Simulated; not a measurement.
**Run report: Si4F, single-point calculation**

System: Si4F (slab, 20 atoms in the cell).
Method: DFT PBE+D3(BJ), scalar-relativistic, plane waves, PAW, no spin polarisation.

The structure derives from an entry of the Crystallography Open Database. It belongs to a series of runs on one base structure; here: the slab at its places in the relaxed adsorbed structure. Figures and captions count atoms from 1; the log counts them from 0 in places.

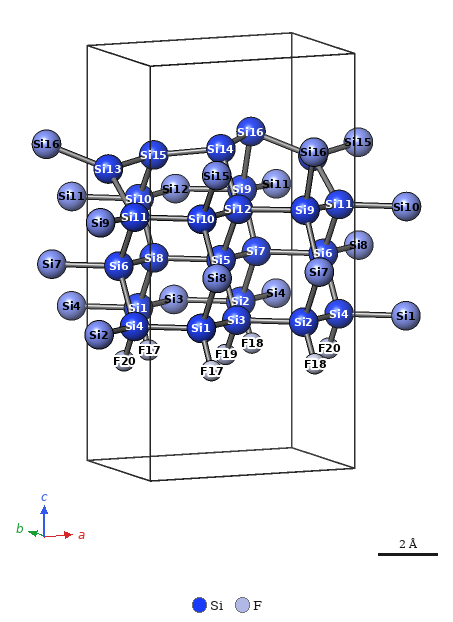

*The structure (ball-and-stick view of the cell of the calculation, with the vacuum cut short, seen slightly off an axis; neighbours outside the cell are drawn fainter; atoms are numbered from 1 in the order of the input).*

Near neighbours in the crystal (not all of them lie inside the picture): Si has 1 F at 1.62 Å and 3 Si at 2.35 Å; Si has 4 Si at 2.30 to 2.41 Å; Si has 3 Si at 2.30 to 2.41 Å; F has 1 Si at 1.62 Å.

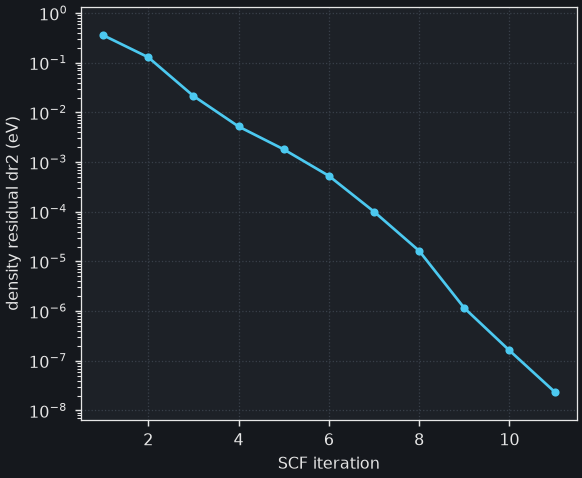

*Convergence of the self-consistent field: density residual dr2 against the SCF iteration.*

The residual falls at every step.

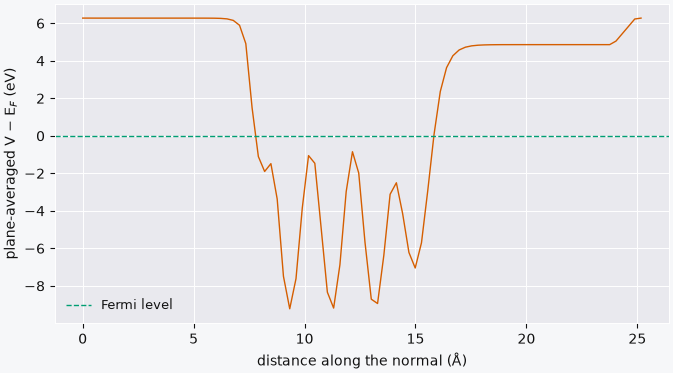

*Plane average of the electrostatic potential energy of an electron across the cell, from the Fermi level.*

The vacuum level lies 4.86 eV above the Fermi level on the upper side and 6.28 eV on the lower.

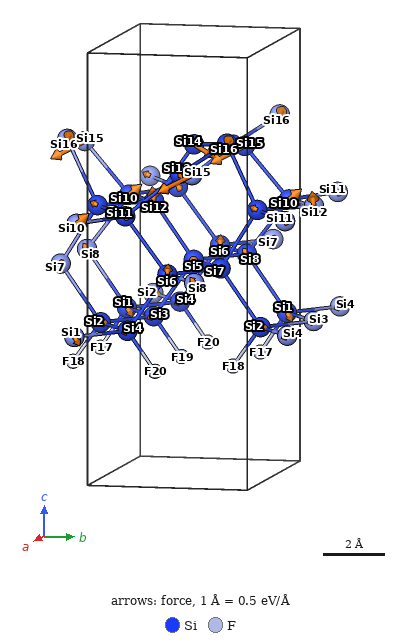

*Forces on the atoms as orange arrows (ball-and-stick view of the cell of the calculation, with the vacuum cut short, seen slightly off an axis; neighbours outside the cell are drawn fainter; atoms are numbered from 1 in the order of the input); the smallest are left out.*

The largest act on Si15 (0.71 eV/Å); Si14 (0.43 eV/Å); Si12 (0.32 eV/Å); Si10 (0.31 eV/Å), among others. The geometry is not a stationary point of this energy.

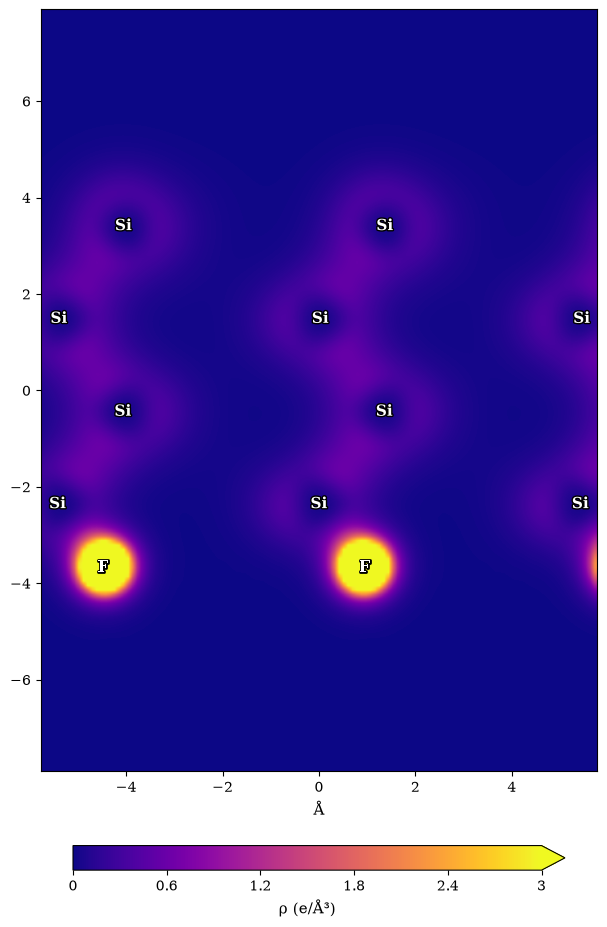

*Valence pseudo-density on the (100) plane of the calculation cell, a cut from vacuum to vacuum.*

The section cuts through Si and F sites. Si–F (1.62 Å): the density is about 1.1 e/Å³ at the midpoint. Si–Si (2.34 Å): ρ at the midpoint is about 0.54 e/Å³, a local maximum along the line. The density dies away to nearly zero in the vacuum. The fields are those of the smooth PAW valence density.

The input and output of the run follow.

## Input file
```yaml
crystal:
  lattice:
    - [7.6671877214, 0.0, 0.0]
    - [0.0, 5.4215204304, 0.0]
    - [0.0, 0.0, 25.449591443]
  atoms:
    - { symbol: Si, position: [0.25, 0.0, 0.3664655566] }
    - { symbol: Si, position: [0.75, 0.0, 0.3664655566] }
    - { symbol: Si, position: [0.5, 0.25, 0.3664655566] }
    - { symbol: Si, position: [0.0, 0.25, 0.3664655566] }
    - { symbol: Si, position: [0.5, 0.5, 0.4417829517] }
    - { symbol: Si, position: [0.0, 0.5, 0.4417829517] }
    - { symbol: Si, position: [0.75, 0.75, 0.4417829517] }
    - { symbol: Si, position: [0.25, 0.75, 0.4417829517] }
    - { symbol: Si, position: [0.7509718687, -0.0197149159, 0.5198048077] }
    - { symbol: Si, position: [0.2576934598, 0.01591857, 0.5149264294] }
    - { symbol: Si, position: [-0.0038793834, 0.2346459367, 0.5161569979] }
    - { symbol: Si, position: [0.5095595164, 0.2551019125, 0.5174731972] }
    - { symbol: Si, position: [-0.0302948394, 0.5678293999, 0.5728960623] }
    - { symbol: Si, position: [0.4998043568, 0.5019931366, 0.5930722953] }
    - { symbol: Si, position: [0.2436745014, 0.7348831204, 0.5826741585] }
    - { symbol: Si, position: [0.7344585688, 0.786029784, 0.6046680768] }
    - { symbol: F, position: [0.2480250685, 0.8335313386, 0.3135977123] }
    - { symbol: F, position: [0.751469578, 0.8276993536, 0.3144886277] }
    - { symbol: F, position: [0.498690316, 0.4237327492, 0.3147130632] }
    - { symbol: F, position: [0.0019285267, 0.4229594102, 0.3146274082] }
basis:
  ecutwfc: 420
kpoints:
  mp_grid: { grid: [2, 3, 1] }
hamiltonian:
  xc: pbe
  dispersion: d3bj
scf:
  occupations: { method: gaussian, width: 0.05 }
output:
  forces: true
  eigenvalues: true
  write_density: true
  volumetric_format: npy
efield:
  axis: 3
  dipole_correction: true
  ramp_width: 0.04
```

Run as:
```bash
dft run input.yaml --threads 4 --pin off --max-ram 10240MiB --backend cpu --events-out ev --progress --plain --runs-dir out
```

## Log
```
Engine: dft, aarch64-unknown-linux-gnu
Pseudopotentials: kind: paw
Pseudopotential: Si, paw, valence charge 4, recommended cutoff 420 eV (normal), Si.paw
Pseudopotential: F, paw, valence charge 7, recommended cutoff 420 eV (normal), F.paw
Functional definition: PBE
  parameter kappa = 0.804
  parameter beta = 0.06672455060314922
  exchange = pbe_x(kappa = kappa, mu = beta*pi^2/3)
  correlation = pbe_c(beta = beta)
Crystal: 20 atoms, lattice volume = 1057.884 Å³
Basis set: ecut = 420 eV, 20635 PW (Γ), exchange–correlation on 108×80×360 points (8 copies of the dense FFT grid, shifted against one another)
Bands: 66, of which v1, the nominal top of the filled ones, is band 46 counted from 1 (45 counted from 0)
Symmetry: 1 space group operations
Space group: P1 (ITA 1), of the structure as read, at distance tolerance 1.0e-4 Å
k-points: 4 of 6 (time reversal used)
Non-local potential: Si, projectors of the file, l = 0: 2, l = 1: 2, l = 2: 2
Non-local potential: F, projectors of the file, l = 0: 2, l = 1: 2, l = 2: 1
PAW form: soft (Blöchl's): semilocal exchange-correlation on the pseudo side does not see the compensation charge
PAW one-centre angular grid: Si, 110 points (default); XC on 64 Gauss nodes
PAW one-centre angular grid: F, 110 points (default); XC on 64 Gauss nodes
Initial density: superposition of atomic densities (neutral atoms: chi_scale 0, normalization atom), corrected by the library's trained network
Initial wavefunctions: pseudopotential atomic-orbital guess
Functional: x = pbe(κ = 0.804, μ = 0.2195149727645171), c = pbe(β = 0.06672455060314922)
SCF iter   1: F=—  HF=-13408.548845 eV  |F-HF|=—  |Δ(HF+E_count)|=         —  Δρ=3.22e-3  dr2=3.59e-1  ethr=1.77e-3  p=0.198 e·Å  D=3.39e-2 V/Å  ΔV_dip=-0.86 eV  dr2_dipole=2.53e-2  V_vac-E_F(+/−)=4.79/5.65 eV  ⟨swp⟩=8.2  Hψ=1473  notcnv=0  defer=21
efield: sawtooth ramp at fractional position 0.9391 (placed from the atoms, in the widest stretch of the axis that holds none; the zero of the levels goes with the place), width 0.0400; the density the first Hamiltonian is built on has a dipole p = 0.198 e·Å; the dipole correction subtracts the counter field D = 3.39e-2 V/Å, which shifts the + side's vacuum level by -0.86 eV against the − side's; the planar-averaged density in the ramp window peaks in size at 1.5e-6 e/Å³
preconditioner: auto → LDOS  [insulator: Δε(μ)=0.068 eV  Ē_g=8.207 eV  σ=0.050 eV  W_gap=0.64  n_scr=112 (ndim 8)  ℏωp=10.5 eV  f_vac=0.595  D(μ)=7.51/eV (n_scr^D=22)  ε∞_Penn≈2.6  β→1.0]
SCF iter   2: F=—  HF=-13408.520179 eV  |F-HF|=—  |Δ(HF+E_count)|=   2.87e-2  Δρ=2.30e-3  dr2=1.29e-1  ethr=3.90e-4  p=0.380 e·Å  D=6.49e-2 V/Å  ΔV_dip=-1.65 eV  dr2_dipole=3.79e-3  V_vac-E_F(+/−)=4.87/6.52 eV  ⟨swp⟩=3.0  Hψ=518  notcnv=0  defer=52
SCF iter   3: F=—  HF=-13408.500788 eV  |F-HF|=—  |Δ(HF+E_count)|=   1.94e-2  Δρ=1.04e-3  dr2=2.15e-2  ethr=1.40e-4  p=0.309 e·Å  D=5.29e-2 V/Å  ΔV_dip=-1.35 eV  dr2_dipole=2.32e-3  V_vac-E_F(+/−)=4.86/6.20 eV  ⟨swp⟩=3.0  Hψ=387  notcnv=0  defer=52
SCF iter   4: F=—  HF=-13408.498642 eV  |F-HF|=—  |Δ(HF+E_count)|=   2.15e-3  Δρ=4.43e-4  dr2=5.22e-3  ethr=2.34e-5  p=0.317 e·Å  D=5.43e-2 V/Å  ΔV_dip=-1.38 eV  dr2_dipole=5.70e-4  V_vac-E_F(+/−)=4.86/6.24 eV  ⟨swp⟩=2.2  Hψ=440  notcnv=0  defer=46
SCF iter   5: F=—  HF=-13408.498264 eV  |F-HF|=—  |Δ(HF+E_count)|=   3.78e-4  Δρ=2.52e-4  dr2=1.81e-3  ethr=5.67e-6  p=0.323 e·Å  D=5.53e-2 V/Å  ΔV_dip=-1.41 eV  dr2_dipole=1.69e-4  V_vac-E_F(+/−)=4.87/6.27 eV  ⟨swp⟩=2.5  Hψ=395  notcnv=0  defer=46
SCF iter   6: F=—  HF=-13408.498107 eV  |F-HF|=—  |Δ(HF+E_count)|=   1.57e-4  Δρ=1.12e-4  dr2=5.30e-4  ethr=1.97e-6  p=0.324 e·Å  D=5.54e-2 V/Å  ΔV_dip=-1.41 eV  dr2_dipole=5.68e-5  V_vac-E_F(+/−)=4.86/6.27 eV  ⟨swp⟩=2.2  Hψ=360  notcnv=0  defer=46
SCF iter   7: F=—  HF=-13408.498065 eV  |F-HF|=—  |Δ(HF+E_count)|=   4.20e-5  Δρ=5.89e-5  dr2=1.01e-4  ethr=5.76e-7  p=0.324 e·Å  D=5.54e-2 V/Å  ΔV_dip=-1.41 eV  dr2_dipole=1.43e-5  V_vac-E_F(+/−)=4.86/6.27 eV  ⟨swp⟩=2.8  Hψ=355  notcnv=0  defer=46
SCF iter   8: F=—  HF=-13408.498069 eV  |F-HF|=—  |Δ(HF+E_count)|=   3.82e-6  Δρ=3.46e-5  dr2=1.64e-5  ethr=1.10e-7  p=0.325 e·Å  D=5.55e-2 V/Å  ΔV_dip=-1.41 eV  dr2_dipole=1.02e-6  V_vac-E_F(+/−)=4.86/6.27 eV  ⟨swp⟩=2.0  Hψ=374  notcnv=0  defer=46
SCF iter   9: F=—  HF=-13408.498144 eV  |F-HF|=—  |Δ(HF+E_count)|=   7.52e-5  Δρ=8.92e-6  dr2=1.16e-6  ethr=1.79e-8  p=0.325 e·Å  D=5.56e-2 V/Å  ΔV_dip=-1.41 eV  dr2_dipole=7.97e-9  V_vac-E_F(+/−)=4.86/6.28 eV  ⟨swp⟩=2.0  Hψ=403  notcnv=0  defer=46
SCF iter  10: F=—  HF=-13408.498146 eV  |F-HF|=—  |Δ(HF+E_count)|=   1.19e-6  Δρ=2.69e-6  dr2=1.62e-7  ethr=1.27e-9  p=0.325 e·Å  D=5.56e-2 V/Å  ΔV_dip=-1.41 eV  dr2_dipole=5.12e-9  V_vac-E_F(+/−)=4.86/6.28 eV  ⟨swp⟩=2.0  Hψ=377  notcnv=0  defer=46
SCF iter  11: F=-13408.498146 eV  HF=-13408.498146 eV  |F-HF|=7.80e-8  |Δ(HF+E_count)|=   2.66e-7  Δρ=1.16e-6  dr2=2.39e-8  ethr=1.09e-10  p=0.325 e·Å  D=5.56e-2 V/Å  ΔV_dip=-1.41 eV  dr2_dipole=3.09e-10  V_vac-E_F(+/−)=4.86/6.28 eV  ⟨swp⟩=19.5  Hψ=1793  notcnv=0
SCF 1 converged in 11 iterations: F = -13408.498146 eV  dr2 = 2.39e-8
  greatest PAW one-centre occupation: 0.933 electrons in one spin orbital (limit 2), on the F atom at site 19 (counted from 0), in its partial waves of l = 0
SCF converged after 11 iterations
Free energy (F): -13408.498146 eV
Harris-Foulkes:  -13408.498146 eV  (|F-HF|=7.80e-8)
Internal energy: -13408.484667 eV  (E = F + TS)
E sigma→0 (E₀):  -13408.491407 eV
Entropy (-TS):   -0.013479 eV (-0.674 meV/atom)
Fermi energy:    -1.657134 eV
Dipole field:    D = 0.055583 V/Å  (p = 0.324952 e·Å, saw-weighted, corrected)
Work function:   Φ+ = 4.8614 eV   Φ− = 6.2759 eV
Levels:          The Fermi level and band energies are counted from a zero that moves with the ramp; work functions are not
--- Per-component energies (eV) ---
  E_band       = -786.325195
  E_kinetic    = 1470.346986
  E_local      = -35920.763553  (includes V_loc(G=0)·N_el)
  E_nonlocal   = 706.998169
  E_hartree    = 17202.989067
  E_xc         = -1197.547954
  E_vxc        = -1150.312883  (∫ρ·V_xc dr)
  E_paw        = -9005.231514  (= ΣΔE_a)
  E_vpaw       = -302.584042  (= ΣTr[D̂ρ^β])
  E_aug_tail   = 0.008371  (compensation charges beyond the density's cutoff)
  E_efield     = 0.009031  (sawtooth field / dipole correction)
  E_vefield    = 4.006546  (∫n·V_field dr)
  E_ewald      = 13338.936540
  E_disp       = -4.229811  (pairwise vdW)
  E_smearing   = -0.013479  (= −TS)
  E_closure    = -0.000000  (closes the sum)
  Σ components = -13408.498146   (vs F -13408.498146, Δ=0.00e0)
--- Forces (eV/Å), atoms counted from 1 ---
  atom   1  Si     0.01576479     0.10773018    -0.15676349
  atom   2  Si    -0.00411794     0.15025217    -0.02370528
  atom   3  Si     0.00447749    -0.12576315    -0.04768854
  atom   4  Si    -0.01357269    -0.11607950    -0.05628873
  atom   5  Si     0.16088075     0.02986087    -0.00270605
  atom   6  Si    -0.11545499    -0.01530410     0.17015293
  atom   7  Si    -0.09981225     0.03563088     0.02039341
  atom   8  Si     0.01685214    -0.07210732     0.10462507
  atom   9  Si    -0.01566841    -0.14114676     0.05619803
  atom  10  Si     0.04578461     0.23616232     0.19461972
  atom  11  Si     0.06793593     0.09101405    -0.03523092
  atom  12  Si    -0.20293942    -0.08137647     0.22917937
  atom  13  Si     0.04889949     0.04611652    -0.07190849
  atom  14  Si    -0.10937136     0.34330908    -0.23118471
  atom  15  Si     0.44653879    -0.49250604    -0.25873344
  atom  16  Si    -0.23036253     0.02115187     0.10744845
  atom  17  F     -0.00050901     0.00103218     0.03326219
  atom  18  F     -0.00842728     0.01221478     0.00272438
  atom  19  F     -0.01412869    -0.01633030    -0.02485721
  atom  20  F      0.00723433    -0.01387429    -0.00956436
  max |Σ_I F_I| component: 2.76e-5 eV/Å
--- Band table (eV) ---
  k-point 0: bands = ["-26.2933", "-26.2157", "-26.1978", "-26.1452", "-13.4178", "-12.2207", "-11.4048", "-11.3398", "-10.8109", "-10.3506", "-10.3050", "-9.8539", "-9.4894", "-9.0827", "-9.0510", "-8.7491", "-7.8756", "-7.8439", "-7.8052", "-7.5956", "-7.5741", "-7.5053", "-7.2011", "-7.1561", "-7.0098", "-6.9965", "-6.5984", "-6.5031", "-6.2538", "-6.2488", "-5.3781", "-5.2117", "-5.1394", "-4.9929", "-4.4740", "-4.3999", "-4.3315", "-4.1857", "-3.7793", "-3.6760", "-3.3871", "-3.2312", "-2.4998", "-2.3336", "-1.9708", "-1.9038", "-1.6443", "-0.8737", "-0.7112", "-0.3297", "-0.1153", "0.1350", "0.2099", "0.4089", "0.6881", "1.0287", "1.1248", "1.2585", "1.2854", "1.4390", "1.5662", "2.3764", "2.4738", "2.6880", "2.7916", "2.9647"]
  k-point 1: bands = ["-26.2675", "-26.2153", "-26.1976", "-26.1718", "-12.9500", "-11.8875", "-11.6045", "-11.2073", "-11.1551", "-11.0789", "-10.2397", "-10.2056", "-9.2685", "-9.1578", "-9.1079", "-8.5233", "-8.3589", "-8.2397", "-7.7258", "-7.7188", "-7.6869", "-7.3525", "-7.0608", "-7.0407", "-7.0303", "-6.9479", "-6.7598", "-6.5933", "-6.5039", "-6.5013", "-5.7223", "-4.8681", "-4.8142", "-4.5354", "-4.4028", "-4.0869", "-3.9206", "-3.7814", "-3.6069", "-3.4508", "-3.3443", "-3.1060", "-2.8342", "-2.3750", "-2.2227", "-1.6890", "-1.5896", "-1.0450", "-0.3230", "0.1519", "0.2739", "0.4107", "0.5589", "0.6010", "0.7373", "0.9329", "1.0357", "1.6501", "1.9327", "2.1103", "2.1616", "2.3165", "2.4126", "2.6359", "2.7153", "2.8961"]
  k-point 2: bands = ["-26.2741", "-26.2566", "-26.1658", "-26.1555", "-12.9578", "-12.7930", "-11.7585", "-11.6344", "-10.3510", "-10.3014", "-9.8240", "-9.7728", "-9.3348", "-9.2698", "-9.0871", "-9.0423", "-7.7969", "-7.7731", "-7.6912", "-7.6216", "-7.3927", "-7.3786", "-7.3414", "-7.3274", "-6.7360", "-6.7111", "-6.6991", "-6.6854", "-5.8674", "-5.7069", "-5.5042", "-5.3021", "-4.8612", "-4.8523", "-4.6953", "-4.6389", "-4.5645", "-4.4723", "-4.2367", "-4.1595", "-3.4921", "-3.3956", "-3.3821", "-3.2410", "-2.4602", "-2.2079", "-1.1663", "-0.6607", "-0.4807", "-0.2802", "0.0471", "0.2973", "1.0612", "1.3829", "1.4156", "1.5194", "1.7577", "1.8814", "2.0183", "2.1679", "2.2387", "2.3990", "2.5488", "2.6824", "2.7769", "2.9820"]
  k-point 3: bands = ["-26.2558", "-26.2378", "-26.1840", "-26.1746", "-12.5092", "-12.3558", "-11.4540", "-11.3381", "-11.2253", "-11.1436", "-10.6697", "-10.5428", "-9.3326", "-9.3176", "-8.2552", "-8.2347", "-7.9069", "-7.8347", "-7.6435", "-7.6227", "-7.3989", "-7.3875", "-7.0541", "-7.0389", "-6.8397", "-6.7339", "-6.6615", "-6.6316", "-6.3824", "-6.2777", "-5.5676", "-5.5370", "-5.2003", "-5.1381", "-4.9127", "-4.8564", "-4.2234", "-4.1577", "-3.7070", "-3.6183", "-3.4732", "-3.4044", "-3.0664", "-2.9656", "-2.1981", "-1.7276", "-1.4466", "-0.8728", "0.3488", "0.4581", "0.8072", "0.9197", "0.9548", "1.1718", "1.3585", "1.4760", "1.7718", "1.9644", "2.3399", "2.5057", "2.5986", "2.7424", "2.9110", "2.9607", "3.0829", "3.1362"]
```

## Results in brief

| quantity | value |
| --- | --- |
| outcome | converged |
| electrons treated | 92 |
| free energy | −13408.4981 eV |
| work function, top face | 4.86 eV |
| work function, bottom face | 6.28 eV |
| Fermi energy | −1.657 eV |
| gap on the k-point mesh | 0.04 eV |
| work function (upper face) | 4.86 eV |
| largest force (length of the vector) | 0.713 eV/Å |
| hardware | 4 threads of Arm Neoverse V2, 24 GiB of memory available, shared host |
| wall time | 9.5 s (CPU time 28 s) |
| peak memory | 1.5 GiB |
